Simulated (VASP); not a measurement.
# H on the Cu site in a supercell of Cu2O (Cuprite), part 5 of 10

Aim: the formation energy and local structure of H on the Cu site in Cu2O (Cuprite). The start is a cell from a database of measured crystal structures.

VASP 6.6.1, plane waves and PAW; the level of theory is named at each step.

So far. Step 5 (Relaxing the atoms): The run ended after 3 ionic steps, 0.002 eV below its first step, once the forces on the free atoms met EDIFFG = -0.03. Step 5 (Relaxing the atoms): Energy at zero smearing: -6.75950 eV.

The database entry behind the starting cell differs from later determinations by our own check (0.1 to 0.3 % short, probably kX units), so it need not match the best structure at ambient conditions.

## (6) Reference Cu

This step: PBE; plane waves and PAW (Cu) (VASP 6.6.1).

System of this step: Cu. Symmetry: Fm-3m, No. 225, cubic system. Conventional cell: a = 3.610 Å, b = 3.610 Å, c = 3.610 Å, α = 90.00°, β = 90.00°, γ = 90.00°. Nearest to Cu lie 12 Cu at 2.55 Å.

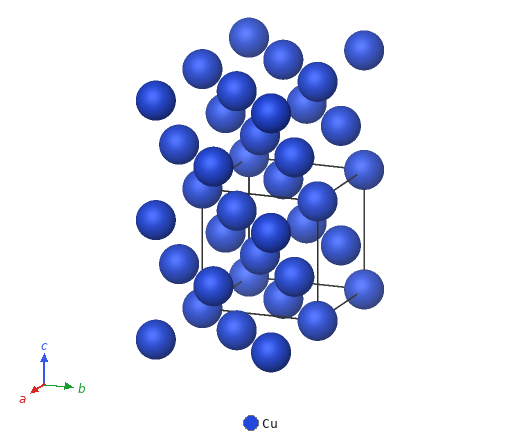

The cell of this step (copper blue). 2×1×2 conventional cells are drawn. Some periodic images of atoms are drawn too.

The reference for Cu is its crystal, relaxed at the cutoff of the large cell.

The input, INCAR:

```
SYSTEM = Cu
PREC = Normal
ENCUT = 400
EDIFF = 1E-05
NELM = 120
ISMEAR = 1
SIGMA = 0.1
LREAL = Auto
ALGO = Fast
GGA = PE
NBANDS = 11
LORBIT = 11
LWAVE = .FALSE.
LCHARG = .FALSE.
KPAR = 4
IBRION = 2
NSW = 25
ISIF = 3
EDIFFG = -0.02
POTIM = 0.4
```

The input, POSCAR:

```
Cu
1.0
    0.0000000000      1.8050000000      1.8050000000
    1.8050000000      0.0000000000      1.8050000000
    1.8050000000      1.8050000000      0.0000000000
Cu
1
Direct
    0.0000000000      0.0000000000      0.0000000000
```

The input, KPOINTS:

```
Automatic mesh
0
Gamma
13 13 13
0 0 0
```

PAW data sets: Cu (PBE family, release 64).

Launch:

```
> mpirun -np 4 vasp_std
```

The log of the run:

```text
[banner, memory and clock lines left out]
running    4 mpi-ranks, on    1 nodes
 distrk:  each k-point on    1 cores,    4 groups
 distr:  one band on    1 cores,    1 groups

 POSCAR found type information on POSCAR Cu
 POSCAR found :  1 types and       1 ions
 [... a notice as in an earlier step ...]

 LDA part: xc-table for (Slater+PW92), standard interpolation
 POSCAR, INCAR and KPOINTS ok, starting setup
 FFT: planning ... GRIDC
 FFT: planning ... GRID_SOFT
 FFT: planning ... GRID
 WAVECAR not read
 entering main loop
       N       E                     dE             d eps       ncg     rms          rms(c)
DAV:   1     0.346108461885E+02    0.34611E+02   -0.47121E+03  2004   0.138E+03
DAV:   2    -0.378493222643E+01   -0.38396E+02   -0.35499E+02  1890   0.181E+02
DAV:   3    -0.462878834638E+01   -0.84386E+00   -0.83967E+00  2085   0.338E+01
DAV:   4    -0.463412509072E+01   -0.53367E-02   -0.53362E-02  2067   0.233E+00
DAV:   5    -0.463417940955E+01   -0.54319E-04   -0.54319E-04  2097   0.239E-01    0.770E+00
RMM:   6    -0.407324654181E+01    0.56093E+00   -0.37975E+00  1854   0.390E+01    0.437E+00
RMM:   7    -0.374024692998E+01    0.33300E+00   -0.62294E-01  1854   0.156E+01    0.101E+00
RMM:   8    -0.372885929577E+01    0.11388E-01   -0.15278E-02  1865   0.130E+00    0.294E-01
RMM:   9    -0.372734459081E+01    0.15147E-02   -0.39696E-03  1878   0.126E+00    0.240E-02
RMM:  10    -0.372740811144E+01   -0.63521E-04   -0.56743E-04  1921   0.316E-01    0.128E-02
RMM:  11    -0.372741737362E+01   -0.92622E-05   -0.86274E-05  1767   0.112E-01
   1 F= -.37274174E+01 E0= -.37274048E+01  d E =-.372742E+01
 curvature:   0.00 expect dE= 0.000E+00 dE for cont linesearch  0.000E+00
 trial: gam= 0.00000 g(F)=  0.000E+00 g(S)=  0.606E-03 ort = 0.000E+00 (trialstep = 0.100E+01)
 search vector abs. value=  0.606E-03
 bond charge predicted
       N       E                     dE             d eps       ncg     rms          rms(c)
DAV:   1    -0.374513315918E+01   -0.17725E-01   -0.28930E-01  1907   0.120E+01    0.107E+00
RMM:   2    -0.373335339845E+01    0.11780E-01   -0.53124E-02  1859   0.446E+00    0.482E-01
RMM:   3    -0.372885963130E+01    0.44938E-02   -0.72452E-03  1860   0.169E+00    0.199E-01
RMM:   4    -0.372839299989E+01    0.46663E-03   -0.36637E-04  1857   0.225E-01    0.624E-02
RMM:   5    -0.372833132427E+01    0.61676E-04   -0.15571E-04  1836   0.259E-01    0.884E-03
RMM:   6    -0.372833626774E+01   -0.49435E-05   -0.27832E-05  1559   0.558E-02
   2 F= -.37283363E+01 E0= -.37283296E+01  d E =-.918894E-03
[...]
3 F= -.37282804E+01 E0= -.37282732E+01  d E =-.863009E-03
 curvature:  -0.09 expect dE=-0.287E-03 dE for cont linesearch -0.287E-03
 ZBRENT: interpolating
 opt :   0.9728  next Energy=    -3.728344 (dE=-0.927E-03)
 bond charge predicted
       N       E                     dE             d eps       ncg     rms          rms(c)
DAV:   1    -0.372839554246E+01   -0.11117E-03   -0.10972E-03  2157   0.735E-01    0.718E-02
RMM:   2    -0.372834188056E+01    0.53662E-04   -0.23888E-04  1846   0.300E-01    0.326E-02
RMM:   3    -0.372832099844E+01    0.20882E-04   -0.33990E-05  1525   0.116E-01    0.135E-02
RMM:   4    -0.372831901356E+01    0.19849E-05   -0.16104E-06  1213   0.155E-02
   4 F= -.37283190E+01 E0= -.37283122E+01  d E =-.901640E-03
 curvature:  -0.00 expect dE=-0.315E-09 dE for cont linesearch -0.315E-09
 trial: gam=-0.01443 g(F)=  0.582E-62 g(S)=  0.130E-06 ort = 0.887E-05 (trialstep = 0.995E+00)
 search vector abs. value=  0.128E-09
 reached required accuracy - stopping structural energy minimisation
```

Wall time 6.6 s (4 MPI ranks of AMD EPYC 7R43, shared host); peak memory 0.3 GiB.

Parts of OUTCAR (step 6):

```text
   k-points           NKPTS =     84   k-points in BZ     NKDIM =     84   number of bands    NBANDS=     11

   ENCUT  =  400.0 eV  29.40 Ry    5.42 a.u.   4.16  4.16  4.16*2*pi/ulx,y,z

   NELECT =      11.0000    total number of electrons

 E-fermi :   7.7471

 k-point     1 :       0.0000    0.0000    0.0000
  band No.  band energies     occupation
    ...
      2       4.5184      2.00000
      3       4.5184      2.00000
      4       4.5184      2.00000
      5       5.3401      2.00000
      6       5.3401      2.00000
      7      30.1000      0.00000
      8      32.7089      0.00000
      9      32.7090      0.00000
     10      32.7090      0.00000
     11      35.1968      0.00000

  Total        0.0010595      0.0010595      0.0010595      0.0000000      0.0000000      0.0000000
  in kB        0.1431646      0.1431646      0.1431646      0.0000000      0.0000000      0.0000000
  external PRESSURE =       0.1431646 kB  Pullay stress =       0.0000000 kB

 POSITION                                       TOTAL-FORCE (eV/Angst)
 -----------------------------------------------------------------------------------
      0.00000      0.00000      0.00000        -0.000000     -0.000000     -0.000000
 -----------------------------------------------------------------------------------
    total drift:                               -0.000000     -0.000000     -0.000000

  FREE ENERGIE OF THE ION-ELECTRON SYSTEM (eV)
  ---------------------------------------------------
  free  energy   TOTEN  =        -3.7283190136 eV

  energy  without entropy=       -3.7282984940  energy(sigma->0) =       -3.72831217

[... 1 part as in an earlier step ...]

[... 15 further parts left out ...]
```

This run has no spin polarisation. Its electron count is odd, so without a moment it is a metal by construction.

Relaxation path:

```
step  energy less that of the first step (eV)  largest force (eV/Å)  pressure (GPa)  volume (Å³)
   1                                   0.0000                0.0000            0.99        11.76
   2                                  -0.0009                0.0000           -0.92        11.86
   3                                  -0.0009                0.0000            2.24        11.85
   4                                  -0.0009                0.0000            0.01        11.86
```

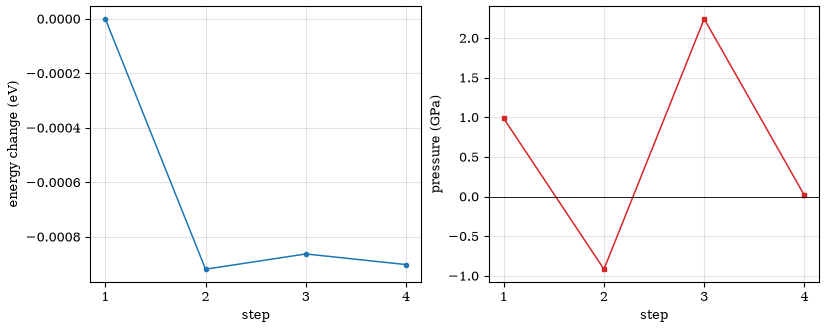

Energy and pressure along the relaxation.

| conventional cell, symmetrised | before | after | change |
| --- | --- | --- | --- |
| a (Å) | 3.610 | 3.620 | +0.3 % |
| b (Å) | 3.610 | 3.620 | +0.3 % |
| c (Å) | 3.610 | 3.620 | +0.3 % |
| volume (Å³/atom) | 11.76 | 11.86 | +0.8 % |

Final coordinates:

```
Cu
1.0
     0.00000    1.80990    1.80990
     1.80990    0.00000    1.80990
     1.80990    1.80990    0.00000
Cu
1
Direct
  0.00000 0.00000 0.00000
```

This step gave:

| Property | Result |
| --- | --- |
| electronic cycles | 25 |
| electrons | 11 |
| free energy (TOTEN) | -3.728 eV |
| Fermi energy | 7.747 eV |
| metallic | yes |

The run ended after 4 ionic steps, 0.001 eV below its first step, once forces and stress met EDIFFG = -0.02.

Energy at zero smearing: -3.72831 eV.

## (7) Relaxing the atoms

This step: PBE, spin-polarised, with small moments to start from; plane waves and PAW (O) (VASP 6.6.1).

System of this step: O2. The cell holds 2 atoms: 2 O. Its edges and angles: a = 11.000 Å, b = 11.500 Å, c = 14.000 Å, α = 90.0°, β = 90.0°, γ = 90.0°. Vacuum lies along a, b and c.

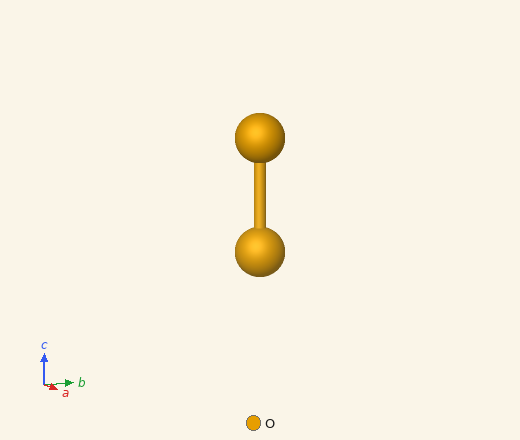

The cell of this step (oxygen orange).

O is not exchanged here; its energy serves the host's formation enthalpy.

The input, INCAR:

```
SYSTEM = O
PREC = Normal
ENCUT = 400
EDIFF = 1E-05
NELM = 120
ISMEAR = 0
SIGMA = 0.01
LREAL = Auto
ALGO = Fast
GGA = PE
NBANDS = 13
ISPIN = 2
MAGMOM = 1 1
LORBIT = 11
LWAVE = .FALSE.
LCHARG = .FALSE.
NCORE = 4
IBRION = 2
NSW = 20
ISIF = 2
EDIFFG = -0.03
POTIM = 0.4
MAXMIX = 40
ISYM = 0
```

The input, POSCAR:

```
O
1.0
   11.0000000000      0.0000000000      0.0000000000
    0.0000000000     11.5000000000      0.0000000000
    0.0000000000      0.0000000000     14.0000000000
O
2
Direct
    0.5000000000      0.5000000000      0.4567857100
    0.5000000000      0.5000000000      0.5432142900
```

The input, KPOINTS:

```
Automatic mesh
0
Gamma
1 1 1
0 0 0
```

Potentials, in the order of the species: O (PBE family, release 64).

Launch:

```
> mpirun -np 4 vasp_gam
```

The log of the run:

```text
[banner, memory and clock lines left out]
running    4 mpi-ranks, on    1 nodes
 distrk:  each k-point on    4 cores,    1 groups
 distr:  one band on    4 cores,    1 groups

 POSCAR found type information on POSCAR O
 POSCAR found :  1 types and       2 ions
 [... a notice as in an earlier step ...]

 LDA part: xc-table for (Slater+PW92), standard interpolation
 POSCAR, INCAR and KPOINTS ok, starting setup
 FFT: planning ... GRIDC
 FFT: planning ... GRID_SOFT
 FFT: planning ... GRID
 WAVECAR not read
 entering main loop
       N       E                     dE             d eps       ncg     rms          rms(c)
DAV:   1     0.137408471775E+03    0.13741E+03   -0.24176E+03    68   0.394E+02
DAV:   2     0.357061673099E+02   -0.10170E+03   -0.98431E+02    99   0.785E+01
DAV:   3    -0.612313484703E+01   -0.41829E+02   -0.41374E+02    80   0.804E+01
DAV:   4    -0.974656348182E+01   -0.36234E+01   -0.36229E+01    52   0.259E+01
DAV:   5    -0.979846142532E+01   -0.51898E-01   -0.51898E-01    88   0.301E+00    0.649E+00
RMM:   6    -0.947648802277E+01    0.32197E+00   -0.10810E+00    52   0.796E+00    0.309E+00
RMM:   7    -0.981791025783E+01   -0.34142E+00   -0.21004E-01    52   0.365E+00    0.156E+00
RMM:   8    -0.982326218950E+01   -0.53519E-02   -0.17657E-01    52   0.285E+00    0.411E-01
RMM:   9    -0.983618900232E+01   -0.12927E-01   -0.16816E-02    52   0.978E-01    0.243E-01
RMM:  10    -0.983833285467E+01   -0.21439E-02   -0.49691E-03    52   0.529E-01    0.819E-02
RMM:  11    -0.983850089668E+01   -0.16804E-03   -0.88366E-04    54   0.176E-01    0.308E-02
RMM:  12    -0.983867057502E+01   -0.16968E-03   -0.32882E-04    52   0.111E-01    0.238E-02
RMM:  13    -0.983881065198E+01   -0.14008E-03   -0.77039E-05    52   0.520E-02    0.858E-03
RMM:  14    -0.983885749607E+01   -0.46844E-04   -0.19157E-05    43   0.298E-02    0.533E-03
RMM:  15    -0.983898672633E+01   -0.12923E-03   -0.89833E-06    41   0.167E-02    0.312E-03
RMM:  16    -0.983905985572E+01   -0.73129E-04   -0.47039E-06    39   0.101E-02    0.238E-03
RMM:  17    -0.983912972639E+01   -0.69871E-04   -0.60529E-06    40   0.118E-02    0.219E-03
RMM:  18    -0.983917532464E+01   -0.45598E-04   -0.35991E-06    38   0.754E-03    0.120E-03
RMM:  19    -0.983918584509E+01   -0.10520E-04   -0.13049E-06    34   0.475E-03    0.760E-04
RMM:  20    -0.983919859995E+01   -0.12755E-04   -0.86341E-07    35   0.475E-03    0.462E-04
RMM:  21    -0.983921387338E+01   -0.15273E-04   -0.81762E-07    33   0.440E-03    0.508E-04
RMM:  22    -0.983922343124E+01   -0.95579E-05   -0.56227E-07    32   0.402E-03
   1 F= -.98392234E+01 E0= -.98392234E+01  d E =-.983922E+01  mag=     2.0000
 curvature:   0.00 expect dE= 0.000E+00 dE for cont linesearch  0.000E+00
 trial: gam= 0.00000 g(F)=  0.281E+00 g(S)=  0.000E+00 ort = 0.000E+00 (trialstep = 0.100E+01)
 search vector abs. value=  0.281E+00
 bond charge predicted
       N       E                     dE             d eps       ncg     rms          rms(c)
DAV:   1    -0.940287791354E+01    0.43634E+00   -0.66246E+01    72   0.605E+01    0.306E+00
RMM:   2    -0.938967654075E+01    0.13201E-01   -0.11054E+00    52   0.824E+00    0.903E-01
RMM:   3    -0.943796525481E+01   -0.48289E-01   -0.83079E-02    52   0.235E+00    0.400E-01
RMM:   4    -0.944704288519E+01   -0.90776E-02   -0.27465E-02    52   0.116E+00    0.289E-01
RMM:   5    -0.944895042809E+01   -0.19075E-02   -0.75325E-03    52   0.629E-01    0.437E-02
RMM:   6    -0.945033401904E+01   -0.13836E-02   -0.16261E-03    52   0.288E-01    0.300E-02
RMM:   7    -0.945085211237E+01   -0.51809E-03   -0.25673E-04    54   0.100E-01    0.272E-02
RMM:   8    -0.945099017571E+01   -0.13806E-03   -0.86543E-05    52   0.605E-02    0.445E-03
RMM:   9    -0.945111551767E+01   -0.12534E-03   -0.10723E-05    41   0.221E-02    0.461E-03
RMM:  10    -0.945118515786E+01   -0.69640E-04   -0.11359E-05    41   0.195E-02    0.301E-03
RMM:  11    -0.945121885264E+01   -0.33695E-04   -0.21653E-06    39   0.879E-03    0.133E-03
RMM:  12    -0.945123989145E+01   -0.21039E-04   -0.91460E-07    36   0.542E-03    0.839E-04
RMM:  13    -0.945124745117E+01   -0.75597E-05   -0.93222E-07    35   0.509E-03
   2 F= -.94512475E+01 E0= -.94512475E+01  d E =0.387976E+00  mag=     2.0000
[...]
3 F= -.98615979E+01 E0= -.98615979E+01  d E =-.223745E-01  mag=     2.0000
 curvature:  -0.12 expect dE=-0.399E-04 dE for cont linesearch -0.399E-04
 ZBRENT: interpolating
 opt :   0.1653  next Energy=    -9.861625 (dE=-0.224E-01)
 bond charge predicted
       N       E                     dE             d eps       ncg     rms          rms(c)
DAV:   1    -0.986163394577E+01   -0.39656E-04   -0.21738E-03    67   0.354E-01    0.155E-02
RMM:   2    -0.986163647971E+01   -0.25339E-05   -0.38447E-05    45   0.448E-02
   4 F= -.98616365E+01 E0= -.98616365E+01  d E =-.224130E-01  mag=     2.0000
 curvature:  -0.08 expect dE=-0.622E-06 dE for cont linesearch -0.622E-06
 trial: gam= 0.00000 g(F)=  0.752E-05 g(S)=  0.000E+00 ort =-0.145E-02 (trialstep = 0.833E+00)
 search vector abs. value=  0.752E-05
 reached required accuracy - stopping structural energy minimisation
```

Run time: 56 s. Hardware: 4 MPI ranks; peak memory 0.95 GiB; 3.7 min of CPU time.

From OUTCAR (step 7):

```text
   k-points           NKPTS =      1   k-points in BZ     NKDIM =      1   number of bands    NBANDS=     13

   ENCUT  =  400.0 eV  29.40 Ry    5.42 a.u.  17.94 18.75 22.83*2*pi/ulx,y,z

   NELECT =      12.0000    total number of electrons

 E-fermi :  -6.8546

 spin component 1
 k-point     1 :       0.0000    0.0000    0.0000
  band No.  band energies     occupation
    ...
      3     -13.4197      1.00000
      4     -13.2688      1.00000
      5     -13.2672      1.00000
      6      -6.9574      1.00000
      7      -6.9556      1.00000
      8      -0.2972      0.00000
      9       0.3864      0.00000
     10       0.5573      0.00000
     11       0.8384      0.00000
     12       0.9253      0.00000
    ...

 spin component 2
 k-point     1 :       0.0000    0.0000    0.0000
  band No.  band energies     occupation
      1     -31.2926      1.00000
      2     -18.8619      1.00000
      3     -12.4922      1.00000
      4     -11.4244      1.00000
      5     -11.4235      1.00000
      6      -4.6824      0.00000
      7      -4.6814      0.00000
      8      -0.1882      0.00000
      9       0.5472      0.00000
     10       0.6140      0.00000
    ...

  Total       -1.5470428     -1.5099936     -1.1886237      0.0000024     -0.0000021     -0.0000000
  in kB       -1.3995691     -1.3660517     -1.0753168      0.0000021     -0.0000019     -0.0000000
  external PRESSURE =      -1.2803125 kB  Pullay stress =       0.0000000 kB

 POSITION                                       TOTAL-FORCE (eV/Angst)
 -----------------------------------------------------------------------------------
      5.50000      5.75000      6.38282         0.000001     -0.000000      0.009873
      5.50000      5.75000      7.61718        -0.000001      0.000000     -0.009873
 -----------------------------------------------------------------------------------
    total drift:                               -0.000012      0.000013      0.000154

  FREE ENERGIE OF THE ION-ELECTRON SYSTEM (eV)
  ---------------------------------------------------
  free  energy   TOTEN  =        -9.8616364797 eV

  energy  without entropy=       -9.8616364797  energy(sigma->0) =       -9.86163648

 magnetization (x)
# of ion       s       p       d       tot
------------------------------------------
    1        0.010   0.805   0.000   0.815
    2        0.010   0.805   0.000   0.815
--------------------------------------------------
tot          0.020   1.609   0.000   1.629

[... 2 parts as in an earlier step ...]

[... 6 further parts left out ...]
```

CONTCAR:

```
O
   1.00000000000000
    11.0000000000000000    0.0000000000000000    0.0000000000000000
     0.0000000000000000   11.5000000000000000    0.0000000000000000
     0.0000000000000000    0.0000000000000000   14.0000000000000000
  O
     2
Direct
     0.5000000036617048    0.4999999988003493    0.4559160269042188
     0.4999999963382951    0.5000000011996506    0.5440839730957812
```

Step by step:

```csv
step,energy less that of the first step (eV),largest force (eV/Å)
1,0.0000,1.9082
2,0.3880,5.7787
3,-0.0224,0.0648
4,-0.0224,0.0099
```

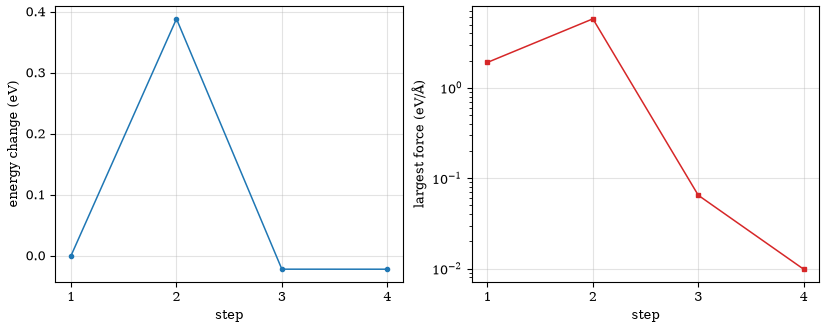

Energy and largest force along the relaxation.

The atoms that moved most (Å):

| atom | dx | dy | dz | length |
| --- | --- | --- | --- | --- |
| O1 | 0.000 | 0.000 | -0.012 | 0.012 |
| O2 | 0.000 | 0.000 | 0.012 | 0.012 |

The relaxed structure:

```xyz
2
Lattice="11.0000 0.0000 0.0000 0.0000 11.5000 0.0000 0.0000 0.0000 14.0000" Properties=species:S:1:pos:R:3
O     5.5000    5.7500    6.3828
O     5.5000    5.7500    7.6172
```

This step gave:

```
electronic cycles                                     : 48
electrons                                             : 12
free energy (TOTEN)                                   : -9.862 eV
moment of the cell, from the last line of the log     : 2 μB
gap between the highest filled and lowest empty level : 2.273 eV
```

Spin moment in the PAW sphere by atom:

```csv
atom,spin moment in the PAW sphere (μB)
O1,0.815
O2,0.815
```

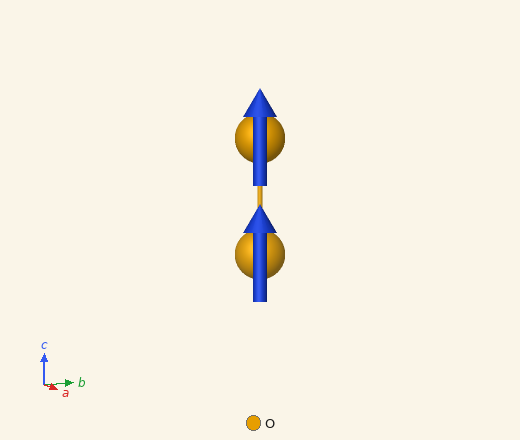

Spin moment in the PAW sphere as arrows, the longest 0.815 μB. Up and down stand for the sign. Arrows give size and sign along the axis of quantisation, drawn up and down the page.

The run ended after 4 ionic steps, 0.022 eV below its first step, once the forces on the free atoms met EDIFFG = -0.03.

Energy at zero smearing: -9.86164 eV.

[end of part 5 of 10]

[Lines on the potential files, build, host, timing and source positions are cut from VASP's logs without a mark.]

[Logs are printed without paths, hosts, clocks, repeated set-up lines and the standing remarks that a program may print on its own settings, such as how far it seeks lower states.]

[Hosts, paths, dates, database ids (printed as entryN), source tags and the programs' standing remarks are cut or masked in the printed files.]

[Runs that stopped without an error message from VASP are left out.]

[In band tables of VASP the shares of atoms and orbitals are scaled to a sum of 1 inside the atoms' spheres.]
